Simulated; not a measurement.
# Single-point calculation, with input and output: LaGeRu

LaGeRu (P4/nmm, 6 atoms in the cell), computed with DFT, PBEsol, plane waves, PAW, no spin polarisation.

The structure derives from a Materials Project entry. Figures and captions count atoms from 1; the log counts them from 0 in places.

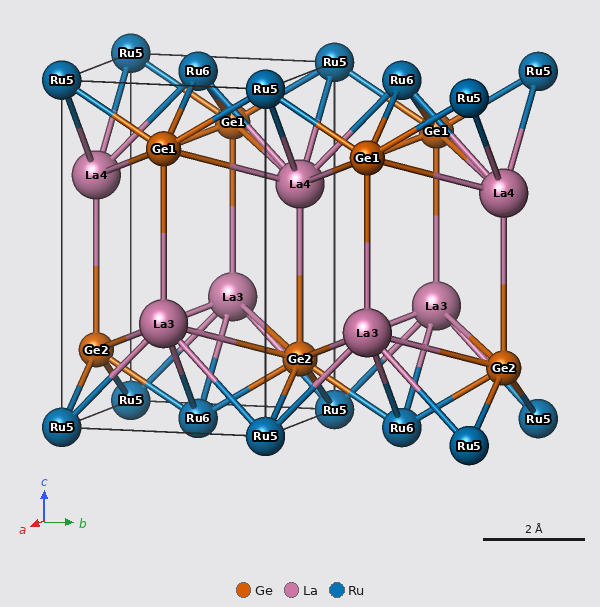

Figure 1. The input geometry (ball-and-stick view of the cell of the calculation, repeated 1 × 2 × 1, seen slightly off an axis; atoms are numbered from 1 in the order of the input). An atom can appear more than once, as a periodic image.

### Input
```yaml
crystal:
  lattice:
    - [4.2877118141, 0.0, 0.0]
    - [0.0, 4.2877118141, 0.0]
    - [0.0, 0.0, 6.9815394987]
  atoms:
    - { symbol: Ge, position: [0.0, 0.5, 0.8152874688] }
    - { symbol: Ge, position: [0.5, 0.0, 0.1847125312] }
    - { symbol: La, position: [0.0, 0.5, 0.3117213256] }
    - { symbol: La, position: [0.5, 0.0, 0.6882786744] }
    - { symbol: Ru, position: [0.0, 0.0, 0.0] }
    - { symbol: Ru, position: [0.5, 0.5, 0.0] }
basis:
  ecutwfc: 420
kpoints:
  mp_grid: { grid: [8, 8, 6] }
hamiltonian:
  xc: pbesol
scf:
  occupations: { method: gaussian, width: 0.05 }
  eigensolver: { kind: davidson }
output:
  forces: true
  eigenvalues: true
  stress: true
```

Command:
```bash
dft run input.yaml --threads 8 --pin off --max-ram 14336MiB --backend cpu --events-out ev --progress --plain --runs-dir out
```

### Output
```
Engine: dft, x86_64-unknown-linux-gnu
Pseudopotentials: kind: paw
Pseudopotential: Ge, paw, valence charge 14, recommended cutoff 420 eV (normal), Ge.paw
Pseudopotential: La, paw, valence charge 11, recommended cutoff 420 eV (normal), La.paw
Pseudopotential: Ru, paw, valence charge 16, recommended cutoff 420 eV (normal), Ru.paw
Functional definition: PBEsol
  exchange = pbesol_x
  correlation = pbesol_c
Crystal: 6 atoms, lattice volume = 128.352 Å³
Basis set: ecut = 420 eV, 2527 PW (Γ), exchange–correlation on 60×60×96 points (8 copies of the dense FFT grid, shifted against one another)
Bands: 50, of which v1, the nominal top of the filled ones, is band 41 counted from 1 (40 counted from 0)
Symmetry: 16 space group operations
Space group: P4/nmm (ITA 129), of the structure as read, at distance tolerance 5.0e-5 Å
k-points: 60 of 384
Non-local potential: Ge, projectors of the file, l = 0: 2, l = 1: 2, l = 2: 3, l = 3: 1
Non-local potential: La, projectors of the file, l = 0: 3, l = 1: 2, l = 2: 2, l = 3: 3
Non-local potential: Ru, projectors of the file, l = 0: 3, l = 1: 2, l = 2: 2, l = 3: 1
PAW form: soft (Blöchl's): semilocal exchange-correlation on the pseudo side does not see the compensation charge
PAW frozen core: Ge, regenerated for the run's functional, and the local potential with it (the file was generated under x = pbe(κ = 0.804, μ = 0.2195149727645171), c = pbe(β = 0.06672455060314922))
PAW frozen core: La, regenerated for the run's functional, and the local potential with it (the file was generated under x = pbe(κ = 0.804, μ = 0.2195149727645171), c = pbe(β = 0.06672455060314922))
PAW frozen core: Ru, regenerated for the run's functional, and the local potential with it (the file was generated under x = pbe(κ = 0.804, μ = 0.2195149727645171), c = pbe(β = 0.06672455060314922))
PAW one-centre angular grid: Ge, 590 points (default); XC on 64 Gauss nodes
PAW one-centre angular grid: La, 590 points (default); XC on 64 Gauss nodes
PAW one-centre angular grid: Ru, 590 points (default); XC on 64 Gauss nodes
Initial density: superposition of atomic densities (neutral atoms: chi_scale 0, normalization atom), corrected by the library's trained network
Initial wavefunctions: pseudopotential atomic-orbital guess
Functional: x = pbesol(κ = 0.804, μ = 0.12345679012345678), c = pbesol(β = 0.046)
SCF iter   1: F=—  HF=-32466.706627 eV  |F-HF|=—  |Δ(HF+E_count)|=         —  Δρ=6.64e-3  dr2=1.03e-1  ethr=1.77e-3  ⟨swp⟩=5.0  Hψ=13008  notcnv=0
preconditioner: auto → Kerker (q_TF=auto, 2.532 Å⁻¹)  [metal: Δε(μ)=0.034 eV  Ē_g=13.940 eV  σ=0.050 eV  W_gap=0.36  n_scr=36 (ndim 8)  ℏωp=25.8 eV  f_vac=0.000  D(μ)=5.93/eV (n_scr^D=46)]
SCF iter   2: F=—  HF=-32466.698759 eV  |F-HF|=—  |Δ(HF+E_count)|=   7.87e-3  Δρ=2.99e-3  dr2=2.04e-2  ethr=1.26e-4  ⟨swp⟩=4.1  Hψ=6515  notcnv=0  defer=1
SCF iter   3: F=—  HF=-32466.699710 eV  |F-HF|=—  |Δ(HF+E_count)|=   9.52e-4  Δρ=1.35e-3  dr2=3.66e-3  ethr=2.49e-5  ⟨swp⟩=5.1  Hψ=8056  notcnv=0  defer=8
SCF iter   4: F=—  HF=-32466.699298 eV  |F-HF|=—  |Δ(HF+E_count)|=   4.12e-4  Δρ=6.06e-4  dr2=7.31e-4  ethr=4.46e-6  ⟨swp⟩=3.5  Hψ=6384  notcnv=0  defer=9
SCF iter   5: F=—  HF=-32466.699419 eV  |F-HF|=—  |Δ(HF+E_count)|=   1.21e-4  Δρ=6.24e-4  dr2=1.15e-3  ethr=8.92e-7  ⟨swp⟩=5.1  Hψ=7826  notcnv=0  defer=1
SCF iter   6: F=—  HF=-32466.699318 eV  |F-HF|=—  |Δ(HF+E_count)|=   1.01e-4  Δρ=3.49e-4  dr2=3.79e-4  ethr=8.92e-7  ⟨swp⟩=2.0  Hψ=5489  notcnv=0  defer=2
iter 7 solved again at ethr=6.75e-9 eV; its pass at ethr=4.62e-7 eV (dr2=5.53e-6 eV) is discarded
SCF iter   7: F=—  HF=-32466.699303 eV  |F-HF|=—  |Δ(HF+E_count)|=   1.43e-5  Δρ=3.41e-5  dr2=3.27e-6  ethr=6.75e-9  ⟨swp⟩=5.2  Hψ=14001  notcnv=0  defer=1
eigensolver tolerance schedule: the retry pair's looser diagonalisation over-reported the residual by 0.69 of it (diagonalisation noise at 0.71 of the residual, at the tolerance the schedule requests for it); recorded, not acted on — ethr = c·dr2/N_el stays at c = 1.0e-1
SCF iter   8: F=—  HF=-32466.699435 eV  |F-HF|=—  |Δ(HF+E_count)|=   1.32e-4  Δρ=5.96e-6  dr2=1.39e-7  ethr=3.98e-9  ⟨swp⟩=3.1  Hψ=5841  notcnv=0  defer=1
SCF iter   9: F=-32466.699435 eV  HF=-32466.699435 eV  |F-HF|=1.74e-8  |Δ(HF+E_count)|=   2.99e-8  Δρ=3.30e-6  dr2=2.09e-8  ethr=1.69e-10  ⟨swp⟩=5.1  Hψ=8328  notcnv=0  defer=1
SCF 1 converged in 9 iterations: F = -32466.699435 eV  dr2 = 2.09e-8
  Residual-converged pass: ⟨swp⟩=3.3  Hψ=7079  notcnv=0  max |occ|·‖R‖ = 6.6e-6 eV (tolerance 6.7e-6 eV)  dr2=1.91e-8  dr2_onsite=1.34e-9  max |Δocc| = 7.0e-9
  greatest PAW one-centre occupation: 0.999 electrons in one spin orbital (limit 2), on the Ru atom at site 5 (counted from 0), in its partial waves of l = 0
```

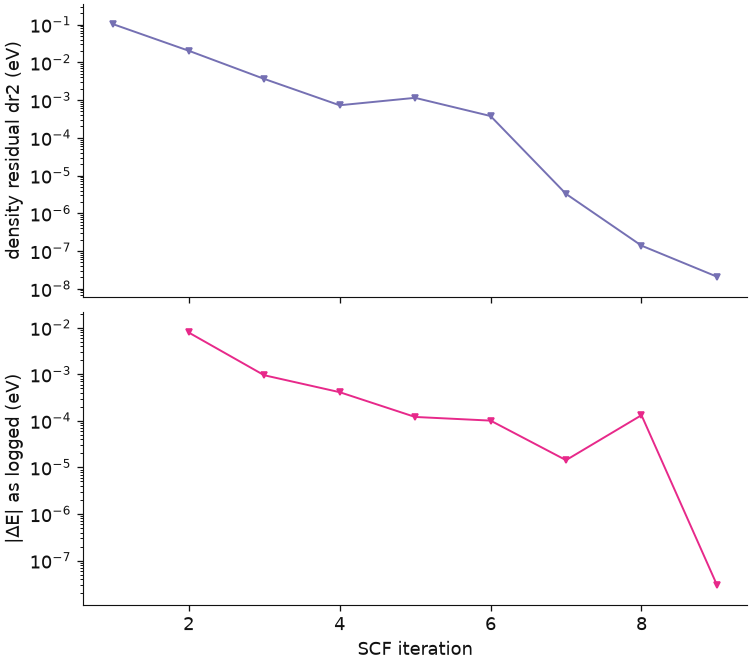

Figure 2. Convergence of the self-consistent field: density residual dr2 and size of the energy change against the SCF iteration. The residual falls almost steadily, with no more than small rises.

```
SCF converged after 9 iterations
Free energy (F): -32466.699435 eV
Harris-Foulkes:  -32466.699435 eV  (|F-HF|=1.74e-8)
Internal energy: -32466.691419 eV  (E = F + TS)
E sigma→0 (E₀):  -32466.695427 eV
Entropy (-TS):   -0.008015 eV (-1.336 meV/atom)
Fermi energy:    14.338192 eV
--- Per-component energies (eV) ---
  E_band       = -511.783856
  E_kinetic    = 1648.724090
  E_local      = -11352.448413  (includes V_loc(G=0)·N_el)
  E_nonlocal   = 1729.107867
  E_hartree    = 4788.108427
  E_xc         = -809.971466
  E_vxc        = -907.142000  (∫ρ·V_xc dr)
  E_paw        = -21417.925477  (= ΣΔE_a)
  E_vpaw       = -1206.256091  (= ΣTr[D̂ρ^β])
  E_aug_tail   = 0.000213  (compensation charges beyond the density's cutoff)
  E_ewald      = -7054.968144
  E_core_change = 2.681483  (= ΣΔE_core)
  E_smearing   = -0.008015  (= −TS)
  E_closure    = -0.000000  (closes the sum)
  Σ components = -32466.699435   (vs F -32466.699435, Δ=0.00e0)
--- Forces (eV/Å), atoms counted from 1 ---
  atom   1  Ge     0.00000000     0.00000000    -0.00124114
  atom   2  Ge     0.00000000     0.00000000     0.00124114
  atom   3  La     0.00000000     0.00000000     0.00053033
  atom   4  La     0.00000000     0.00000000    -0.00053033
  atom   5  Ru     0.00000000     0.00000000     0.00000000
  atom   6  Ru     0.00000000     0.00000000     0.00000000
  max |Σ_I F_I| component: 2.78e-17 eV/Å
--- Stress (GPa, compression-positive) ---
        0.006208       0.000000       0.000000
        0.000000       0.006208       0.000000
        0.000000       0.000000      -0.006952
  P = ⅓ Tr σ = 0.0018 GPa (0.018 kbar)
--- Band table (eV; the first three rows and the last of 60) ---
  k-point 0: bands = ["-57.7287", "-57.7025", "-27.9187", "-27.9187", "-27.7590", "-27.7590", "-27.7178", "-27.6772", "-17.9340", "-17.8621", "-9.5839", "-9.5775", "-9.5751", "-9.5694", "-9.5619", "-9.5619", "-9.5615", "-9.5615", "-9.5454", "-9.5437", "-1.9737", "-1.7239", "-1.7239", "-1.5772", "-1.5599", "-1.5599", "4.6163", "5.4701", "9.8258", "10.6470", "10.6470", "10.7995", "10.8403", "11.8215", "12.3535", "12.3535", "13.8794", "13.8794", "14.1273", "14.1410", "14.8302", "15.1358", "15.3269", "15.3474", "16.0655", "16.0655", "16.2836", "16.3773", "16.3773", "16.5822"]
  k-point 1: bands = ["-57.7287", "-57.7025", "-27.9187", "-27.9187", "-27.7590", "-27.7590", "-27.7178", "-27.6771", "-17.9319", "-17.8641", "-9.5839", "-9.5775", "-9.5751", "-9.5694", "-9.5620", "-9.5620", "-9.5614", "-9.5614", "-9.5455", "-9.5439", "-1.9548", "-1.7283", "-1.7283", "-1.6051", "-1.5552", "-1.5552", "4.6911", "5.4816", "9.7498", "10.5977", "10.6539", "10.6539", "10.8002", "11.8794", "12.3439", "12.3439", "13.8983", "13.8983", "14.0945", "14.1523", "14.3920", "15.1897", "15.3474", "15.7913", "15.9812", "15.9812", "16.4266", "16.4266", "16.5812", "16.6211"]
  k-point 2: bands = ["-57.7287", "-57.7025", "-27.9187", "-27.9187", "-27.7590", "-27.7590", "-27.7178", "-27.6771", "-17.9274", "-17.8686", "-9.5839", "-9.5775", "-9.5751", "-9.5694", "-9.5621", "-9.5621", "-9.5613", "-9.5613", "-9.5457", "-9.5442", "-1.9047", "-1.7367", "-1.7367", "-1.6729", "-1.5465", "-1.5465", "4.8600", "5.4909", "9.6186", "10.1506", "10.6683", "10.6683", "10.8015", "12.0193", "12.3202", "12.3202", "13.7708", "13.9577", "13.9577", "14.0564", "14.1880", "15.3474", "15.5082", "15.7656", "15.7656", "16.2959", "16.5515", "16.5515", "16.5792", "16.7873"]
  k-point 59: bands = ["-57.7154", "-57.7154", "-27.9417", "-27.9417", "-27.7430", "-27.7430", "-27.6953", "-27.6953", "-17.8689", "-17.8689", "-9.5774", "-9.5774", "-9.5708", "-9.5708", "-9.5699", "-9.5699", "-9.5669", "-9.5669", "-9.5448", "-9.5448", "-1.9947", "-1.9947", "-1.7785", "-1.7785", "-1.6950", "-1.6950", "5.6745", "5.6745", "9.7076", "9.7076", "11.9666", "11.9666", "12.0986", "12.0986", "12.3091", "12.3091", "12.9914", "12.9914", "13.4841", "13.4841", "13.8809", "13.8809", "15.1897", "15.1897", "15.8760", "15.8760", "16.5967", "16.5967", "16.7070", "16.7070"]
```

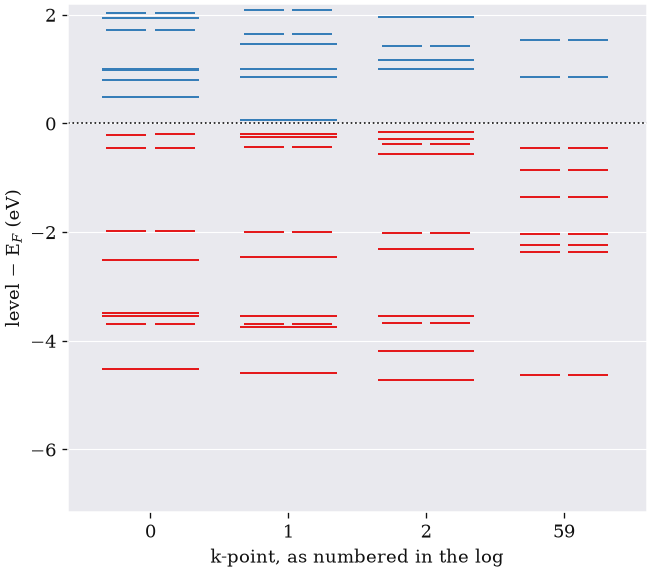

Figure 3. Kohn–Sham levels near the Fermi level (dotted) at the few k-points that the log prints; levels within 0.02 eV of each other stand side by side. The system is metallic on the full mesh.

### Results in brief

```tsv
quantity	value
outcome	converged
space group (tolerance 0.01 Å)	P4/nmm (129)
electrons treated	82
free energy	−32466.6994 eV
Fermi energy	14.338 eV
gap on the k-point mesh	none (metallic)
pressure	0.00 GPa
largest force (length of the vector)	0.001 eV/Å
hardware	8 threads of Intel Xeon (Granite Rapids), 32 GiB of memory available, shared host
wall time	2.8 s (CPU time 20 s)
peak memory	0.83 GiB
```

### Remarks

Settings chosen away from the usual ones: scf.eigensolver.kind set to davidson.
